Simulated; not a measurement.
# GeW: further runs on a relaxed guess

This session takes a relaxed cell of GeW and sets out to compute bands, density of states and charges.

Program: an electronic-structure code. Level of theory: DFT PBE, scalar-relativistic, plane waves, PAW. These are calculated values, not measurements.

1 further run of the same task is left out (set aside as unsound or not needed).

### 1 The system as given

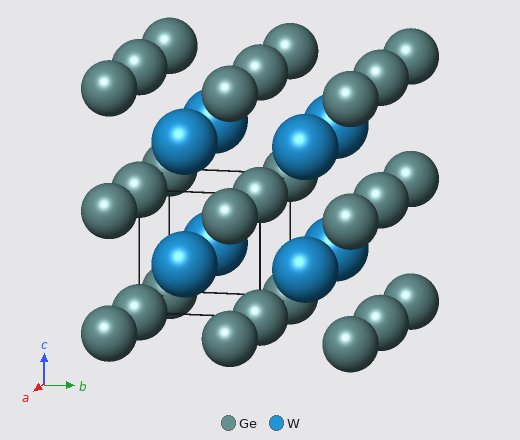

Start, viewed slightly off an axis; germanium teal, tungsten blue. 2×2×2 cells are drawn. Atoms on the faces are drawn again on the opposite ones.

As a file:

```cif
data_structure
_symmetry_space_group_name_H-M 'P 1'
_symmetry_Int_Tables_number 1
_cell_length_a 3.1336
_cell_length_b 3.1336
_cell_length_c 3.1368
_cell_angle_alpha 90.000
_cell_angle_beta 90.000
_cell_angle_gamma 90.000
_cell_volume 30.80
loop_
_atom_site_label
_atom_site_type_symbol
_atom_site_fract_x
_atom_site_fract_y
_atom_site_fract_z
_atom_site_occupancy
Ge1 Ge 0.00000 0.00000 0.00000 1
W1 W 0.50000 0.50000 0.50000 1
```

The cell was relaxed beforehand at this level, from a database cell with other species swapped in; it is a trial structure. At a tolerance of 0.05 Å it has space group Pm-3m (No. 221); it has 15.40 Å³/atom, an uncorrected energy of +0.42 eV/atom over the elements.

### 2 Bands, states and charges

File input.yaml:

```yaml
crystal:
  lattice:
    - [3.1335590555, 0.0, 0.0]
    - [0.0, 3.1335590555, 0.0]
    - [0.0, 0.0, 3.1368407938]
  atoms:
    - { symbol: Ge, position: [0.0, 0.0, 0.0] }
    - { symbol: W, position: [0.5, 0.5, 0.5] }
basis:
  ecutwfc: 420
kpoints:
  mp_grid: { grid: [18, 18, 16] }
  band_path:
    path:
      - [[0.0, 0.0, 0.0], [0.0, 0.5, 0.0], [0.5, 0.5, 0.0], [0.0, 0.0, 0.0], [0.0, 0.0, 0.5], [0.0, 0.5, 0.5], [0.5, 0.5, 0.5], [0.0, 0.0, 0.5]]
      - [[0.0, 0.5, 0.0], [0.0, 0.5, 0.5]]
      - [[0.5, 0.5, 0.0], [0.5, 0.5, 0.5]]
    npoints: 14
hamiltonian:
  xc: pbe
scf:
  occupations: { method: gaussian, width: 0.1 }
  n_extra_bands: 6
output:
  forces: true
  stress: true
  eigenvalues: true
  populations: true
  dos: { projected: true, de: 0.02, nscf_kmesh: { grid: [22, 22, 20] } }
  bader: true
  write_density: true
  write_potential: true
  elf: true
  volumetric_format: npy
```

Command:

```
$ dft run input.yaml --threads 1 --pin off --max-ram 2560MiB --backend cpu --events-out ev --progress --plain --runs-dir out
```

What it wrote:

```text
Warning: RAYON_NUM_THREADS=1 ignored (pool sized by the plan → 1); use --threads N
scf.n_extra_bands = 6 over 14 filled bands (N_el = 28.0): the run solves 20 bands
Engine: dft, x86_64-unknown-linux-gnu
Pseudopotentials: kind: paw
Pseudopotential: Ge, paw, valence charge 14, recommended cutoff 420 eV (normal), Ge.paw
Pseudopotential: W, paw, valence charge 14, recommended cutoff 420 eV (normal), W.paw
Functional definition: PBE
  parameter kappa = 0.804
  parameter beta = 0.06672455060314922
  exchange = pbe_x(kappa = kappa, mu = beta*pi^2/3)
  correlation = pbe_c(beta = beta)
Crystal: 2 atoms, lattice volume = 30.801 Å³
Basis set: ecut = 420 eV, 619 PW (Γ), exchange–correlation on 48×48×48 points (8 copies of the dense FFT grid, shifted against one another)
Bands: 20, of which v1, the nominal top of the filled ones, is band 14 counted from 1 (13 counted from 0)
Symmetry: 16 space group operations
Space group: P4/mmm (ITA 123), of the structure as read, at distance tolerance 3.1e-5 Å
k-points: 495 of 5184
Non-local potential: Ge, projectors of the file, l = 0: 2, l = 1: 2, l = 2: 3, l = 3: 1
Non-local potential: W, projectors of the file, l = 0: 3, l = 1: 2, l = 2: 2, l = 3: 1
PAW form: soft (Blöchl's): semilocal exchange-correlation on the pseudo side does not see the compensation charge
PAW one-centre angular grid: Ge, 590 points (default); XC on 64 Gauss nodes
PAW one-centre angular grid: W, 590 points (default); XC on 64 Gauss nodes
Initial density: superposition of atomic densities (neutral atoms: chi_scale 0, normalization atom), corrected by the library's trained network
Initial wavefunctions: pseudopotential atomic-orbital guess
Functional: x = pbe(κ = 0.804, μ = 0.2195149727645171), c = pbe(β = 0.06672455060314922)
SCF iter   1: F=—  HF=-14678.984286 eV  |F-HF|=—  |Δ(HF+E_count)|=         —  Δρ=8.49e-3  dr2=3.27e-2  ethr=1.77e-3  ⟨swp⟩=5.1  Hψ=48943  notcnv=0  defer=51
preconditioner: auto → none  [metal: Δε(μ)=0.005 eV  Ē_g=19.701 eV  σ=0.100 eV  W_gap=0.03  n_scr=6 (ndim 8)  ℏωp=29.9 eV  f_vac=0.000  D(μ)=2.02/eV (n_scr^D=18)  sad-step TF]
SCF iter   2: F=—  HF=-14678.981766 eV  |F-HF|=—  |Δ(HF+E_count)|=   2.52e-3  Δρ=6.09e-3  dr2=1.95e-2  ethr=1.17e-4  ⟨swp⟩=1.0  Hψ=13860  notcnv=0  defer=53
SCF iter   3: F=—  HF=-14678.977257 eV  |F-HF|=—  |Δ(HF+E_count)|=   4.51e-3  Δρ=1.29e-3  dr2=5.83e-4  ethr=6.97e-5  ⟨swp⟩=2.0  Hψ=10538  notcnv=0  defer=53
SCF iter   4: F=—  HF=-14678.977121 eV  |F-HF|=—  |Δ(HF+E_count)|=   1.36e-4  Δρ=4.58e-4  dr2=3.34e-5  ethr=2.08e-6  ⟨swp⟩=2.0  Hψ=14223  notcnv=0  defer=53
SCF iter   5: F=—  HF=-14678.977043 eV  |F-HF|=—  |Δ(HF+E_count)|=   7.81e-5  Δρ=5.61e-5  dr2=4.59e-7  ethr=1.19e-7  ⟨swp⟩=2.0  Hψ=14191  notcnv=0  defer=53
SCF iter   6: F=-14678.977044 eV  HF=-14678.977044 eV  |F-HF|=4.96e-9  |Δ(HF+E_count)|=   3.17e-7  Δρ=1.37e-5  dr2=2.92e-8  ethr=3.57e-10  ⟨swp⟩=11.9  Hψ=67220  notcnv=0
SCF 1 converged in 6 iterations: F = -14678.977044 eV  dr2 = 2.92e-8
NSCF: frozen V_eff on 129 k-points
NSCF: frozen V_eff on 858 k-points
SCF converged after 6 iterations
Free energy (F): -14678.977044 eV
Harris-Foulkes:  -14678.977044 eV  (|F-HF|=4.96e-9)
Internal energy: -14678.966637 eV  (E = F + TS)
E sigma→0 (E₀):  -14678.971840 eV
Entropy (-TS):   -0.010406 eV (-5.203 meV/atom)
Fermi energy:    18.674190 eV
--- Per-component energies (eV) ---
  E_band       = -139.840131
  E_kinetic    = 563.680187
  E_local      = -2540.590452  (includes V_loc(G=0)·N_el)
  E_nonlocal   = 421.221629
  E_hartree    = 1080.127465
  E_xc         = -343.206438
  E_vxc        = -304.518930  (∫ρ·V_xc dr)
  E_paw        = -10583.562079  (= ΣΔE_a)
  E_vpaw       = -439.887819  (= ΣTr[D̂ρ^β])
  E_aug_tail   = 0.000293  (compensation charges beyond the density's cutoff)
  E_ewald      = -3276.637242
  E_smearing   = -0.010406  (= −TS)
  E_closure    = 0.000000  (closes the sum)
  Σ components = -14678.977044   (vs F -14678.977044, Δ=0.00e0)
--- Forces (eV/Å), atoms counted from 1 ---
  atom   1  Ge    -0.00000000     0.00000000     0.00000000
  atom   2  W      0.00000000     0.00000000     0.00000000
  max |Σ_I F_I| component: 2.68e-29 eV/Å
--- Stress (GPa, compression-positive) ---
       -0.002465       0.000000       0.000000
        0.000000      -0.002465       0.000000
        0.000000       0.000000       0.007760
  P = ⅓ Tr σ = 0.0009 GPa (0.009 kbar)
--- Band table (eV; the first three rows and the last of 495) ---
  k-point 0: bands = ["-55.2863", "-19.4436", "-19.4436", "-19.4393", "-5.6847", "-5.6845", "-5.6343", "-5.6343", "-5.6335", "5.7222", "15.3800", "15.3874", "20.2344", "20.2344", "20.2384", "20.8921", "20.9212", "20.9212", "25.5085", "30.5957"]
  k-point 1: bands = ["-55.2859", "-19.4494", "-19.4428", "-19.4428", "-5.6842", "-5.6820", "-5.6347", "-5.6347", "-5.6333", "5.7940", "15.3632", "15.4052", "19.7180", "19.7180", "20.2470", "20.5846", "21.4891", "21.4891", "25.8749", "30.2263"]
  k-point 2: bands = ["-55.2848", "-19.4784", "-19.4404", "-19.4404", "-5.6834", "-5.6744", "-5.6357", "-5.6357", "-5.6328", "6.0070", "15.2281", "15.4787", "19.0265", "19.0265", "20.0127", "20.2719", "22.3378", "22.3378", "26.6260", "29.3950"]
  k-point 494: bands = ["-55.2559", "-19.6439", "-19.6439", "-19.6364", "-5.6600", "-5.6600", "-5.6595", "-5.5770", "-5.5763", "12.8595", "12.8660", "12.8660", "13.4221", "22.2100", "22.2129", "22.2574", "22.2574", "22.2650", "26.6155", "26.9238"]
--- Löwdin populations: 2 sites ---
  site symbol       q [e]
     0     Ge     14.1908
     1      W     13.7137
  spilling = 0.003410 (of n_electrons = 28.000000)
--- Bader charges: 2 sites ---
  site symbol  charge [e]  shift [e]
     0     Ge     -0.3164     0.0001
     1      W      0.3164     0.0001
  estimated error of the sums over rays = 9.7e-4 e
```

Wall time 51 s (1 thread of AMD EPYC 7R43 (Zen 3), shared host); peak memory 0.66 GiB.

Site by site:

```tsv
atom	Löwdin electrons	Bader charge (e)	Bader volume (Å³)
Ge1	14.19	-0.32	14.6
W2	13.71	+0.32	16.2
```

bands.tsv at the labelled points (eV, zero at the Fermi level; the bands nearest the Fermi level):

| point | band 11 | band 12 | band 13 | band 14 | band 15 | band 16 | band 17 | band 18 |
| --- | --- | --- | --- | --- | --- | --- | --- | --- |
| Γ | -3.29 | -3.29 | 1.56 | 1.56 | 1.56 | 2.22 | 2.25 | 2.25 |
| X | -7.82 | -2.51 | -1.86 | -1.84 | 1.80 | 3.33 | 6.99 | 8.91 |
| M | -3.67 | -3.67 | -3.31 | -0.23 | -0.23 | 3.39 | 3.73 | 5.08 |
| Γ | -3.29 | -3.29 | 1.56 | 1.56 | 1.56 | 2.22 | 2.25 | 2.25 |
| Z | -7.83 | -2.52 | -1.84 | -1.84 | 1.80 | 3.32 | 6.99 | 8.93 |
| R | -3.68 | -3.68 | -3.33 | -0.22 | -0.21 | 3.38 | 3.74 | 5.07 |
| A | -5.81 | -5.81 | -5.25 | 3.54 | 3.54 | 3.58 | 3.58 | 3.59 |
| Z | -7.83 | -2.52 | -1.84 | -1.84 | 1.80 | 3.32 | 6.99 | 8.93 |
| X | -7.82 | -2.51 | -1.86 | -1.84 | 1.80 | 3.33 | 6.99 | 8.91 |
| R | -3.68 | -3.68 | -3.33 | -0.22 | -0.21 | 3.38 | 3.74 | 5.07 |
| M | -3.67 | -3.67 | -3.31 | -0.23 | -0.23 | 3.39 | 3.73 | 5.08 |
| A | -5.81 | -5.81 | -5.25 | 3.54 | 3.54 | 3.58 | 3.58 | 3.59 |

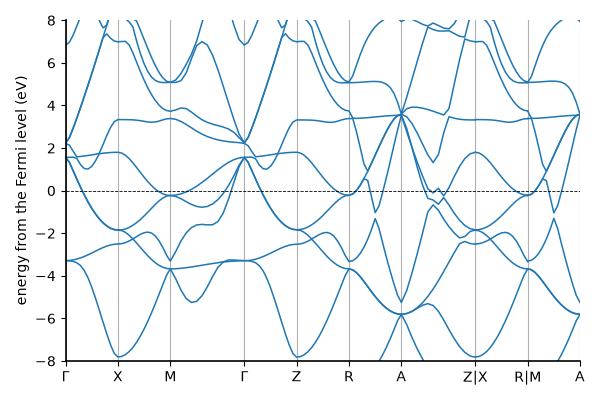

Bands along the path. Deeper bands lie below the window drawn.

States per cell in windows of 1 eV, from dos.tsv and pdos.tsv (zero at the Fermi level):

```csv
from,to,total,Ge 4s,Ge 4p,W 6s,W 5d
-8,-7,0.15,0.04,0.05,0.02,0.04
-7,-6,0.29,0.03,0.15,0.04,0.07
-6,-5,1.01,0.04,0.49,0.09,0.37
-5,-4,0.95,0.04,0.44,0.04,0.41
-4,-3,1.30,0.02,0.53,0.00,0.71
-3,-2,0.78,0.03,0.15,0.03,0.56
-2,-1,2.19,0.06,0.40,0.09,1.60
-1,0,1.39,0.03,0.27,0.03,1.01
0,1,1.54,0.02,0.14,0.03,1.28
1,2,0.93,0.09,0.11,0.02,0.65
2,3,0.92,0.14,0.21,0.03,0.49
3,4,1.71,0.19,0.31,0.07,1.10
4,5,0.74,0.08,0.26,0.03,0.32
5,6,0.90,0.03,0.29,0.27,0.22
```

Below -8 eV lie 20 or so more states.

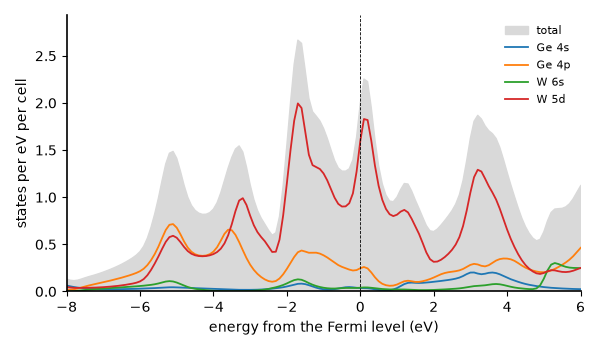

Total and projected density of states, smoothed over about 0.40 eV.

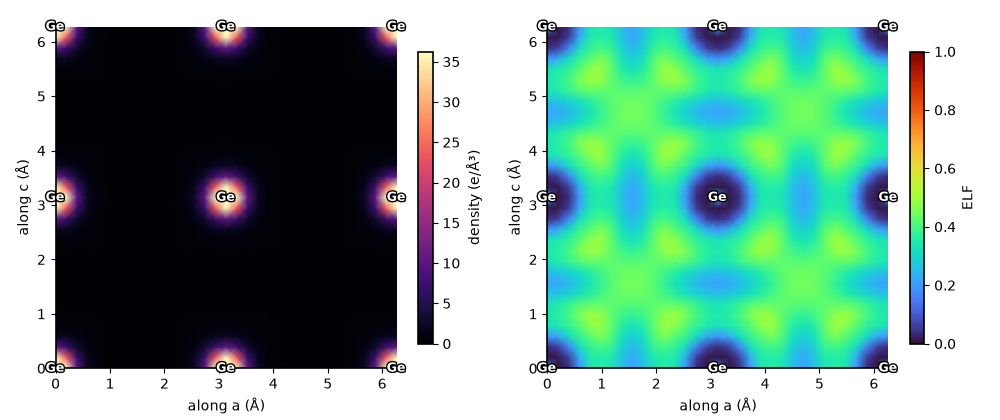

Density (left) and ELF (right) in a lattice plane of the grid's cell (edges 3.13 and 3.14 Å, at 0.000 of the third edge), which holds Ge. Only atoms in the plane are labelled; the density scale stops at 36.26 e/Å³. Both are smooth fields of the valence electrons: close to the nuclei they are not physical.

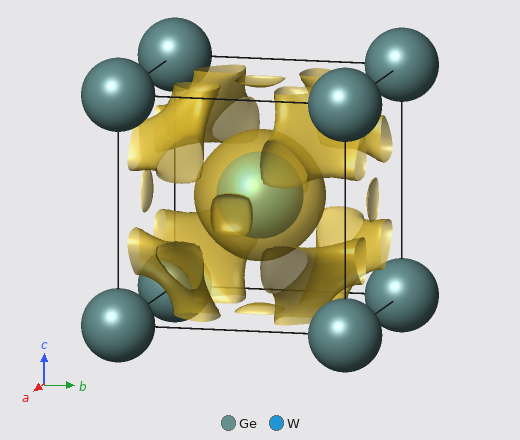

Surface of ELF = 0.43, drawn in one cell.

Outside the cores ELF peaks at 0.50 on the Ge–W line, 1.1 Å from Ge; 0.49 beside Ge, off the lines to its neighbours, 1.3 Å from Ge; 0.45 on the W–W line, 1.6 Å from W.

### 3 What came out

| quantity | value |
| --- | --- |
| gap | none (metal) |
| states at the Fermi level | 1.81 per eV per cell |
| Bader charges | Ge -0.32, W +0.32 e |

Bands cross the Fermi level: a metal at this level of theory. Of the projected weight within 0.25 eV of the Fermi level, the largest part is W 5d (83 %). Charge transfer between the atoms is small (Bader charges up to 0.3 e). Spin-orbit coupling is left out, which matters for the bands of W.
